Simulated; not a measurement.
# Na2W4O13 (P-1): the host for defect calculations

Aim: the runs on the perfect crystal Na2W4O13 (P-1) that a defect calculation needs first.

Program: an electronic-structure code. Level of theory: plane-wave PAW DFT, LDA; relaxation of the host's cell and atoms; PAW set soft_1, in the first sound run; inputs show where later runs differ. Results are calculated unless marked as measured.

**1. Set-up**

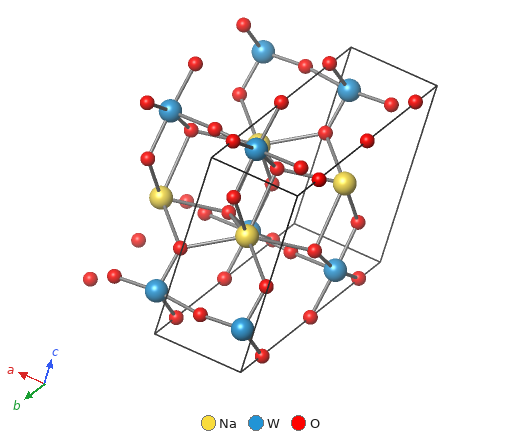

Start, viewed from a free direction; sodium yellow, tungsten blue, oxygen red. 2×1×1 cells are drawn. Bonds to atoms that aren't drawn are left out. Some periodic images of atoms are drawn too.

**2. Host cell relaxation**

Cell and atoms are relaxed together, until forces and stress fall under their thresholds.

Input file cell/input.yaml:

```yaml
crystal:
  lattice:
    - [3.8519013, 0.0, 0.0]
    - [-0.0591174, 8.3304852, 0.0]
    - [-1.9064806, -0.8439979, 8.1576181]
  atoms:
    - { symbol: Na, position: [0.71137674, 0.68816141, 0.42260427] }
    - { symbol: Na, position: [0.28862326, 0.31183859, 0.57739573] }
    - { symbol: W, position: [0.95998455, 0.63214745, 0.82487673] }
    - { symbol: W, position: [0.04001545, 0.36785255, 0.17512327] }
    - { symbol: W, position: [0.85208775, 0.02409976, 0.803068] }
    - { symbol: W, position: [0.14791225, 0.97590024, 0.196932] }
    - { symbol: O, position: [0.99802429, 0.84487493, 0.99563723] }
    - { symbol: O, position: [0.60922441, 0.989443, 0.18701848] }
    - { symbol: O, position: [0.43480624, 0.64320869, 0.84197722] }
    - { symbol: O, position: [0.56519376, 0.35679131, 0.15802278] }
    - { symbol: O, position: [0.0, 0.5, 0.0] }
    - { symbol: O, position: [0.83677412, 0.48910366, 0.65274083] }
    - { symbol: O, position: [0.16322588, 0.51089634, 0.34725917] }
    - { symbol: O, position: [0.81672412, 0.15416002, 0.64999445] }
    - { symbol: O, position: [0.15507257, 0.18959412, 0.31010019] }
    - { symbol: O, position: [0.39077559, 0.010557, 0.81298152] }
    - { symbol: O, position: [0.00197571, 0.15512507, 0.00436277] }
    - { symbol: O, position: [0.18327588, 0.84583998, 0.35000555] }
    - { symbol: O, position: [0.84492743, 0.81040588, 0.68989981] }
basis:
  ecutwfc: 420
  xc_grid: 2
hamiltonian:
  xc: lda
  pseudopotentials: { kind: paw, paw: { folder: soft_1 }, xc_functional: pbe }
kpoints:
  mp_grid: { grid: [7, 4, 4] }
scf:
  occupations: { method: fixed }
  max_iter: 100
relax:
  f_tol: 0.005
  max_steps: 60
  cell: {}
output:
  forces: true
  stress: true
checkpoint:
  write: "../cell.run"
  compress: false
  write_wavefunctions: false
  write_every: 100000
```

Command:

```bash
$ dft run input.yaml --threads 4 --pin off --max-ram 15073MiB --backend cpu --events-out ev --progress --plain --runs-dir out
```

Numbers of over 12 decimals in the logs are rounded to 6 here.

What it wrote:

```text
[... repeated set-up lines and file paths are left out, and long positions are rounded to six places ...]
Engine: dft, aarch64-unknown-linux-gnu
Pseudopotentials: kind: paw
Pseudopotential: Na, paw, valence charge 9, recommended cutoff 420 eV (normal), soft_1/Na.paw
Pseudopotential: W, paw, valence charge 14, recommended cutoff 420 eV (normal), soft_1/W.paw
Pseudopotential: O, paw, valence charge 6, recommended cutoff 420 eV (normal), soft_1/O.paw
Functional definition: SPW92
  exchange = slater_x
  correlation = pw_c
Crystal: 19 atoms, lattice volume = 261.763 Å³
Basis set: ecut = 420 eV, 5117 PW (Γ), exchange–correlation on 54×120×120 points (8 copies of the dense FFT grid, shifted against one another)
Bands: 95, of which v1, the nominal top of the filled ones, is band 76 counted from 1 (75 counted from 0)
Symmetry: 2 space group operations
Space group: P-1 (ITA 2), of the structure as read, at distance tolerance 6.4e-5 Å
k-points: 58 of 112
Non-local potential: Na, projectors of the file, l = 0: 3, l = 1: 2, l = 2: 1
Non-local potential: W, projectors of the file, l = 0: 3, l = 1: 2, l = 2: 2, l = 3: 1
Non-local potential: O, projectors of the file, l = 0: 2, l = 1: 2, l = 2: 1
PAW form: soft (Blöchl's): semilocal exchange-correlation on the pseudo side does not see the compensation charge
PAW frozen core: Na, regenerated for the run's functional, and the local potential with it (the file was generated under x = pbe(κ = 0.804, μ = 0.219515), c = pbe(β = 0.066725))
PAW frozen core: W, regenerated for the run's functional, and the local potential with it (the file was generated under x = pbe(κ = 0.804, μ = 0.219515), c = pbe(β = 0.066725))
PAW frozen core: O, regenerated for the run's functional, and the local potential with it (the file was generated under x = pbe(κ = 0.804, μ = 0.219515), c = pbe(β = 0.066725))
PAW one-centre angular grid: Na, 110 points (default); XC on 64 Gauss nodes
PAW one-centre angular grid: W, 590 points (default); XC on 64 Gauss nodes
PAW one-centre angular grid: O, 110 points (default); XC on 64 Gauss nodes
Initial density: superposition of atomic densities (chi_scale 0.1, normalization cell, long waves kept (reshape's long-wave potential 0.68 eV rms))
Initial wavefunctions: pseudopotential atomic-orbital guess
Functional: x = slater, c = lda
SCF iter   1: F=—  HF=-50694.466011 eV  |F-HF|=—  |Δ(HF+E_count)|=         —  Δρ=1.11e-1  dr2=4.65e1  ethr=3.10e-3  ⟨swp⟩=4.3  Hψ=16108  notcnv=0  defer=898
preconditioner: auto → Resta (q_TF=auto, 2.492 Å⁻¹)  ε∞=4.5  [insulator: Δε(μ)=2.807 eV  Ē_g=12.563 eV  n_scr=70 (ndim 8)  ℏωp=23.4 eV  f_vac=0.078  ε∞_Penn≈4.5]
SCF iter   2: F=—  HF=-50685.057949 eV  |F-HF|=—  |Δ(HF+E_count)|=    9.41e0  Δρ=5.80e-2  dr2=5.99e0  ethr=3.10e-3  ⟨swp⟩=3.0  Hψ=10789  notcnv=0  defer=838
SCF iter   3: F=—  HF=-50683.678131 eV  |F-HF|=—  |Δ(HF+E_count)|=    1.38e0  Δρ=2.25e-2  dr2=2.42e0  ethr=3.10e-3  ⟨swp⟩=2.0  Hψ=8641  notcnv=0  defer=703
automatic band count: iteration 3 solves 94 bands in place of 95: the levels show a gap, and the empty bands left out lie too high to hold charge; the band table lists the bands solved (type scf.n_extra_bands for more)
SCF iter   4: F=—  HF=-50683.179558 eV  |F-HF|=—  |Δ(HF+E_count)|=   4.99e-1  Δρ=1.84e-2  dr2=8.40e-1  ethr=1.59e-3  ⟨swp⟩=2.2  Hψ=6359  notcnv=0  defer=911
SCF iter   5: F=—  HF=-50682.933269 eV  |F-HF|=—  |Δ(HF+E_count)|=   2.46e-1  Δρ=4.51e-3  dr2=9.66e-2  ethr=5.53e-4  ⟨swp⟩=2.0  Hψ=9242  notcnv=0  defer=912
SCF iter   6: F=—  HF=-50682.908320 eV  |F-HF|=—  |Δ(HF+E_count)|=   2.49e-2  Δρ=2.04e-3  dr2=1.90e-2  ethr=6.36e-5  ⟨swp⟩=2.0  Hψ=8272  notcnv=0  defer=928
SCF iter   7: F=—  HF=-50682.906732 eV  |F-HF|=—  |Δ(HF+E_count)|=   1.59e-3  Δρ=1.77e-3  dr2=8.50e-3  ethr=1.25e-5  ⟨swp⟩=2.4  Hψ=7510  notcnv=0  defer=928
SCF iter   8: F=—  HF=-50682.905633 eV  |F-HF|=—  |Δ(HF+E_count)|=   1.10e-3  Δρ=4.25e-4  dr2=5.12e-4  ethr=5.59e-6  ⟨swp⟩=2.0  Hψ=7417  notcnv=0  defer=928
SCF iter   9: F=—  HF=-50682.905894 eV  |F-HF|=—  |Δ(HF+E_count)|=   2.61e-4  Δρ=1.82e-4  dr2=1.30e-4  ethr=3.37e-7  ⟨swp⟩=2.0  Hψ=6880  notcnv=0  defer=765
SCF iter  10: F=—  HF=-50682.905903 eV  |F-HF|=—  |Δ(HF+E_count)|=   9.04e-6  Δρ=1.09e-4  dr2=2.95e-5  ethr=8.53e-8  ⟨swp⟩=2.0  Hψ=7653  notcnv=0  defer=680
SCF iter  11: F=—  HF=-50682.905480 eV  |F-HF|=—  |Δ(HF+E_count)|=   4.23e-4  Δρ=2.29e-5  dr2=1.70e-6  ethr=1.94e-8  ⟨swp⟩=2.1  Hψ=8160  notcnv=0  defer=676
SCF iter  12: F=—  HF=-50682.905481 eV  |F-HF|=—  |Δ(HF+E_count)|=   1.19e-6  Δρ=1.64e-5  dr2=7.45e-7  ethr=1.12e-9  ⟨swp⟩=2.0  Hψ=6990  notcnv=0  defer=676
SCF iter  13: F=—  HF=-50682.905481 eV  |F-HF|=—  |Δ(HF+E_count)|=   1.10e-7  Δρ=9.76e-6  dr2=2.44e-7  ethr=4.90e-10  ⟨swp⟩=2.0  Hψ=7765  notcnv=0  defer=676
SCF iter  14: F=-50682.905481 eV  HF=-50682.905481 eV  |F-HF|=4.21e-9  |Δ(HF+E_count)|=   2.67e-8  Δρ=1.94e-6  dr2=1.26e-8  ethr=6.58e-11  ⟨swp⟩=4.0  Hψ=16466  notcnv=0
SCF 1 converged in 14 iterations: F = -50682.905481 eV  dr2 = 1.26e-8
  greatest PAW one-centre occupation: 0.999 electrons in one spin orbital (limit 2), on the W atom at site 3 (counted from 0), in its partial waves of l = 0
relax step   1: F+E_penalty+E_count = -50682.90548112 eV  Δ(F+E_penalty+E_count) = +0.000e0 eV  max|allowed force component| = 4.973e-1 eV/Å  Δτ_max = 0.0000 Å  P = -5.857 GPa  Ω = 261.763 Å³  (14 SCF iters, dr2 threshold 1.00e-7 eV, accepted)
[... the SCF cycles and remarks between the steps are left out from here to the last step ...]
relax step   2: F+E_penalty+E_count = -50683.08110909 eV  Δ(F+E_penalty+E_count) = -1.756e-1 eV  max|allowed force component| = 1.669e-1 eV/Å  Δτ_max = 0.0283 Å  P = +0.485 GPa  Ω = 253.127 Å³  energy of the carried Pulay correction = +2.782e-2 eV  (8 SCF iters, dr2 threshold 1.90e-6 eV, accepted)
relax step   3: F+E_penalty+E_count = -50683.08894047 eV  Δ(F+E_penalty+E_count) = -7.831e-3 eV  max|allowed force component| = 9.003e-2 eV/Å  Δτ_max = 0.0208 Å  P = +0.029 GPa  Ω = 252.536 Å³  energy of the carried Pulay correction = +2.976e-2 eV  (6 SCF iters, dr2 threshold 1.74e-6 eV, accepted)
relax step   4: F+E_penalty+E_count = -50683.09183664 eV  Δ(F+E_penalty+E_count) = -2.896e-3 eV  max|allowed force component| = 7.352e-2 eV/Å  Δτ_max = 0.0122 Å  P = -0.049 GPa  Ω = 252.142 Å³  energy of the carried Pulay correction = +3.106e-2 eV  (7 SCF iters, dr2 threshold 5.07e-7 eV, accepted)
[...]
relax step   9: F+E_penalty+E_count = -50683.09441311 eV  Δ(F+E_penalty+E_count) = -4.785e-5 eV  max|allowed force component| = 7.766e-3 eV/Å  Δτ_max = 0.0016 Å  P = -0.001 GPa  Ω = 252.062 Å³  energy of the carried Pulay correction = +3.132e-2 eV  (8 SCF iters, dr2 threshold 5.57e-9 eV, accepted)
relax step  10: F+E_penalty+E_count = -50683.09456437 eV  Δ(F+E_penalty+E_count) = -1.513e-4 eV  max|allowed force component| = 4.383e-3 eV/Å  Δτ_max = 0.0018 Å  P = +0.013 GPa  Ω = 252.023 Å³  energy of the carried Pulay correction = +3.145e-2 eV  (8 SCF iters, dr2 threshold 3.77e-9 eV, accepted)
relax step  11: F+E_penalty+E_count = -50683.06909198 eV  Δ(F+E_penalty+E_count) = +2.547e-2 eV  max|allowed force component| = 4.930e-3 eV/Å  Δτ_max = 0.0000 Å  P = -0.164 GPa  Ω = 252.023 Å³  stress off target by 2.06e-1 GPa  SCF on the basis re-selected at this cell (its energy is not comparable with the rows above)  (8 SCF iters)
relax step  12: F+E_penalty+E_count = -50683.07229346 eV  Δ(F+E_penalty+E_count) = -3.201e-3 eV  max|allowed force component| = 2.756e-2 eV/Å  Δτ_max = 0.0068 Å  P = +0.195 GPa  Ω = 251.109 Å³  energy of the carried Pulay correction = +2.972e-3 eV  (8 SCF iters, dr2 threshold 1.06e-7 eV, accepted)
relax step  13: F+E_penalty+E_count = -50683.07181178 eV  Δ(F+E_penalty+E_count) = +4.817e-4 eV  max|allowed force component| = 1.216e-2 eV/Å  Δτ_max = 0.0022 Å  P = -0.029 GPa  Ω = 251.307 Å³  energy of the carried Pulay correction = +2.330e-3 eV  (6 SCF iters, dr2 threshold 1.71e-7 eV, accepted)
relax step  14: F+E_penalty+E_count = -50683.07181839 eV  Δ(F+E_penalty+E_count) = -6.611e-6 eV  max|allowed force component| = 6.866e-3 eV/Å  Δτ_max = 0.0025 Å  P = -0.010 GPa  Ω = 251.309 Å³  energy of the carried Pulay correction = +2.325e-3 eV  (8 SCF iters, dr2 threshold 9.25e-9 eV, accepted)
relax step  15: F+E_penalty+E_count = -50683.07169541 eV  Δ(F+E_penalty+E_count) = +1.230e-4 eV  max|allowed force component| = 3.476e-3 eV/Å  Δτ_max = 0.0016 Å  P = -0.006 GPa  Ω = 251.350 Å³  energy of the carried Pulay correction = +2.189e-3 eV  (8 SCF iters, dr2 threshold 2.95e-9 eV, accepted)
iter 1 solved again at ethr=5.26e-8 eV; its pass at ethr=3.10e-3 eV (dr2=8.00e-5 eV) is discarded
SCF iter   1: F=—  HF=-50683.069678 eV  |F-HF|=—  |Δ(HF+E_count)|=         —  Δρ=2.45e-5  dr2=2.10e-7  ethr=5.26e-8  ⟨swp⟩=3.2  Hψ=30954  notcnv=0  defer=986
SCF iter   2: F=—  HF=-50683.069482 eV  |F-HF|=—  |Δ(HF+E_count)|=   1.96e-4  Δρ=1.17e-5  dr2=6.91e-8  ethr=1.38e-10  ⟨swp⟩=2.0  Hψ=8238  notcnv=0  defer=771
SCF iter   3: F=—  HF=-50683.069482 eV  |F-HF|=—  |Δ(HF+E_count)|=   1.37e-8  Δρ=5.14e-6  dr2=1.67e-8  ethr=4.55e-11  ⟨swp⟩=2.0  Hψ=6652  notcnv=0  defer=771
SCF iter   4: F=—  HF=-50683.069482 eV  |F-HF|=—  |Δ(HF+E_count)|=   2.07e-9  Δρ=1.11e-6  dr2=2.73e-9  ethr=1.10e-11  ⟨swp⟩=2.0  Hψ=7335  notcnv=0  defer=771
SCF iter   5: F=—  HF=-50683.069482 eV  |F-HF|=—  |Δ(HF+E_count)|=  3.64e-10  Δρ=3.02e-7  dr2=2.31e-10  ethr=1.80e-12  ⟨swp⟩=2.0  Hψ=7389  notcnv=0  defer=771
SCF iter   6: F=-50683.069482 eV  HF=-50683.069482 eV  |F-HF|=0.00e0  |Δ(HF+E_count)|=  3.64e-11  Δρ=7.59e-8  dr2=1.83e-11  ethr=1.00e-12  ⟨swp⟩=3.4  Hψ=14531  notcnv=0
SCF 16 converged in 6 iterations: F = -50683.069482 eV  dr2 = 1.83e-11
relax step  16: F+E_penalty+E_count = -50683.06948192 eV  Δ(F+E_penalty+E_count) = +2.213e-3 eV  max|allowed force component| = 3.490e-3 eV/Å  Δτ_max = 0.0000 Å  P = -0.014 GPa  Ω = 251.350 Å³  stress off target by 2.80e-2 GPa  SCF on the basis re-selected at this cell (its energy is not comparable with the rows above)  (6 SCF iters)
basis re-selected at this cell: Δ(F+E_penalty+E_count) = +2.213e-3 eV, ΔP = -0.008 GPa vs the last step (what re-selecting the basis moved, of the pressure what is left beyond the Pulay correction that the steps carried, after the strain that the cell walked [...]
SCF converged after 6 iterations
Free energy (F): -50683.069482 eV
Harris-Foulkes:  -50683.069482 eV  (|F-HF|=0.00e0)
Internal energy: -50683.069482 eV  (E = F + TS)
E sigma→0 (E₀):  -50683.069482 eV
Fermi energy:    5.643672 eV
--- Per-component energies (eV) ---
  E_band       = -1762.304066
  E_kinetic    = 4070.146915
  E_local      = -13699.623465  (includes V_loc(G=0)·N_el)
  E_nonlocal   = 1190.426110
  E_hartree    = 5149.622724
  E_xc         = -2037.322783
  E_vxc        = -2178.623607  (∫ρ·V_xc dr)
  E_paw        = -35819.490996  (= ΣΔE_a)
  E_vpaw       = -1443.886340  (= ΣTr[D̂ρ^β])
  E_aug_tail   = 0.011072  (compensation charges beyond the density's cutoff)
  E_ewald      = -9539.513814
  E_core_change = 2.674757  (= ΣΔE_core)
  E_smearing   = -0.000000  (= −TS)
  E_closure    = -0.000000  (closes the sum)
  Σ components = -50683.069482   (vs F -50683.069482, Δ=0.00e0)
--- Forces (eV/Å), atoms counted from 1 ---
  atom   1  Na     0.00006975     0.00048763    -0.00040479
  atom   2  Na    -0.00006975    -0.00048763     0.00040479
  atom   3  W      0.00024961     0.00220620    -0.00006107
  atom   4  W     -0.00024961    -0.00220620     0.00006107
  atom   5  W     -0.00020756    -0.00045846    -0.00095575
  atom   6  W      0.00020756     0.00045846     0.00095575
  atom   7  O      0.00008724     0.00069246     0.00149305
  atom   8  O      0.00060624    -0.00026594    -0.00011110
  atom   9  O     -0.00061026     0.00049722    -0.00009832
  atom  10  O      0.00061026    -0.00049722     0.00009832
  atom  11  O      0.00000000     0.00000000     0.00000000
  atom  12  O     -0.00020068     0.00034208    -0.00066220
  atom  13  O      0.00020068    -0.00034208     0.00066220
  atom  14  O      0.00032076     0.00022361     0.00034352
  atom  15  O     -0.00053392     0.00348986    -0.00030387
  atom  16  O     -0.00060624     0.00026594     0.00011110
  atom  17  O     -0.00008724    -0.00069246    -0.00149305
  atom  18  O     -0.00032076    -0.00022361    -0.00034352
  atom  19  O      0.00053392    -0.00348986     0.00030387
  max |Σ_I F_I| component: 2.17e-19 eV/Å
--- Stress (GPa, compression-positive) ---
       -0.013721       0.000227       0.003269
        0.000227      -0.017394       0.012609
        0.003269       0.012609      -0.012314
  P = ⅓ Tr σ = -0.0145 GPa (-0.145 kbar)
--- Relaxed structure (14 steps of the walk, 14 accepted, 2 SCFs on fresh bases) ---
  F+E_penalty+E_count = -50683.06948192 eV   max|allowed force component| = 3.490e-3 eV/Å   (the final SCF, on the basis selected at the relaxed cell)
  cell:  # Å, volume = 251.3505 Å³
    - [3.805271, -0.000403157, 0.00613309]
    - [-0.059274, 8.210304, 0.051440]
    - [-1.870324, -0.781157, 8.037252]
  atoms:
    - { symbol: Na, position: [0.707563, 0.683722, 0.423609] }
    - { symbol: Na, position: [0.292437, 0.316278, 0.576391] }
    - { symbol: W, position: [0.957683, 0.634665, 0.823664] }
    - { symbol: W, position: [0.042317, 0.365335, 0.176336] }
    - { symbol: W, position: [0.856708, 0.027378, 0.802578] }
    - { symbol: W, position: [0.143292, 0.972622, 0.197422] }
    - { symbol: O, position: [0.997121, 0.845086, 0.993449] }
    - { symbol: O, position: [0.608638, 0.986622, 0.187088] }
    - { symbol: O, position: [0.436656, 0.645870, 0.841078] }
    - { symbol: O, position: [0.563344, 0.354130, 0.158922] }
    - { symbol: O, position: [-2.168404344971009e-19, 0.5, 0.0] }
    - { symbol: O, position: [0.835229, 0.493030, 0.649779] }
    - { symbol: O, position: [0.164771, 0.506970, 0.350221] }
    - { symbol: O, position: [0.821912, 0.163069, 0.650901] }
    - { symbol: O, position: [0.154544, 0.184685, 0.312926] }
    - { symbol: O, position: [0.391362, 0.013378, 0.812912] }
    - { symbol: O, position: [0.002879, 0.154914, 0.006551] }
    - { symbol: O, position: [0.178088, 0.836931, 0.349099] }
    - { symbol: O, position: [0.845456, 0.815315, 0.687074] }
```

The job ended after 5.6 min (4 threads of Arm Neoverse V1, shared host; peak memory 1.4 GiB).

The steps of the relaxation:

```
step  energy less that of the first step (eV)  largest force component (eV/Å)  pressure (GPa)  volume (Å³)
   1                                   0.0000                          0.4973           -5.86       261.76
   2                                  -0.1756                          0.1669            0.48       253.13
   3                                  -0.1835                          0.0900            0.03       252.54
   4                                  -0.1864                          0.0735           -0.05       252.14
   5                                  -0.1887                          0.0417           -0.04       251.84
   6                                  -0.1891                          0.0190           -0.03       251.94
   7                                  -0.1890                          0.0153            0.01       252.01
   8                                  -0.1889                          0.0094            0.00       252.07
   9                                  -0.1889                          0.0078            0.00       252.06
  10                                  -0.1891                          0.0044            0.01       252.02
  11                                  -0.1636                          0.0049           -0.16       252.02
  12                                  -0.1668                          0.0276            0.19       251.11
  13                                  -0.1663                          0.0122           -0.03       251.31
  14                                  -0.1663                          0.0069           -0.01       251.31
  15                                  -0.1662                          0.0035           -0.01       251.35
 16*                                  -0.1640                          0.0035           -0.01       251.35
```

Relaxation steps marked * repeat the geometry before them on a plane-wave basis chosen anew for their cell, so energy and pressure can jump there. The log counts 2 steps on a newly chosen plane-wave basis, not all of them marked here; energy and pressure can jump at such steps.

Forces are held to the 2 operations that the run works with; a distortion that breaks them can't arise in this run.

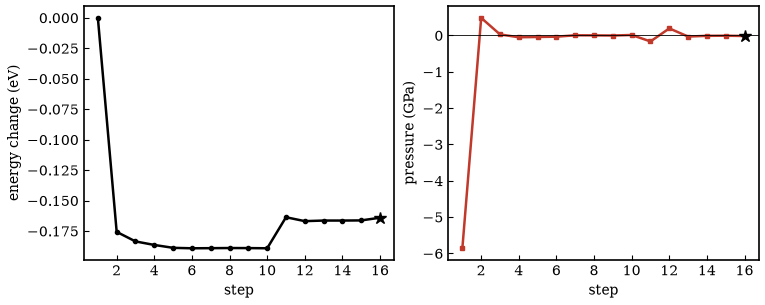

Energy and pressure along the relaxation. Stars mark steps on a basis chosen anew.

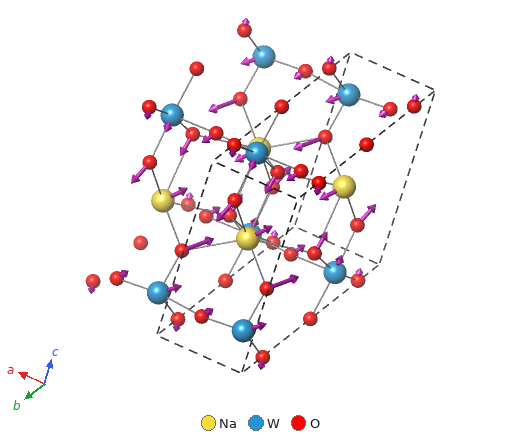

Displacements in the relaxation, exaggerated, measured against the changing cell; the longest in the cell stands for 0.07 Å. Bonds to atoms that aren't drawn are left out. 2×1×1 cells are drawn. Some periodic images of atoms are drawn too.

```
     cell as run  before   after  change
           a (Å)   3.852   3.805  -1.2 %
           b (Å)   8.331   8.211  -1.4 %
           c (Å)   8.420   8.289  -1.6 %
           α (°)   95.66   94.96  -0.7 %
           β (°)  103.09  102.95  -0.1 %
           γ (°)   90.41   90.42  +0.0 %
volume (Å³/atom)   13.78   13.23  -4.0 %
```

The atoms that moved most (Å, as changes of fractional coordinates times the final cell):

```
atom      dx      dy      dz  length
 O14   0.018   0.072   0.008   0.075
 O18  -0.018  -0.072  -0.008   0.075
 O15  -0.007  -0.043   0.022   0.049
 O19   0.007   0.043  -0.022   0.049
 O12  -0.001   0.035  -0.024   0.042
 O13   0.001  -0.035   0.024   0.042
 Na1  -0.016  -0.037   0.008   0.041
 Na2   0.016   0.037  -0.008   0.041
```

This step gave:

| Property | Result |
| --- | --- |
| pressure | -0.01448 GPa |

The relaxation ends with a largest force component of 0.0035 eV/Å and a pressure of -0.01 GPa.

(Continued in part 2 of 4.)

[Logs are printed without paths, hosts, clocks, repeated set-up lines and the standing remarks that a program may print on its own settings, such as how far it seeks lower states.]

[Hosts, paths, dates, database ids (printed as entryN), source tags and the programs' standing remarks are cut or masked in the printed files.]

[Runs of the host that timed out are not shown.]

[For some hosts the program warned that the k-mesh of the response run may be too coarse for force constants and the static dielectric constant; such warnings are not always shown.]
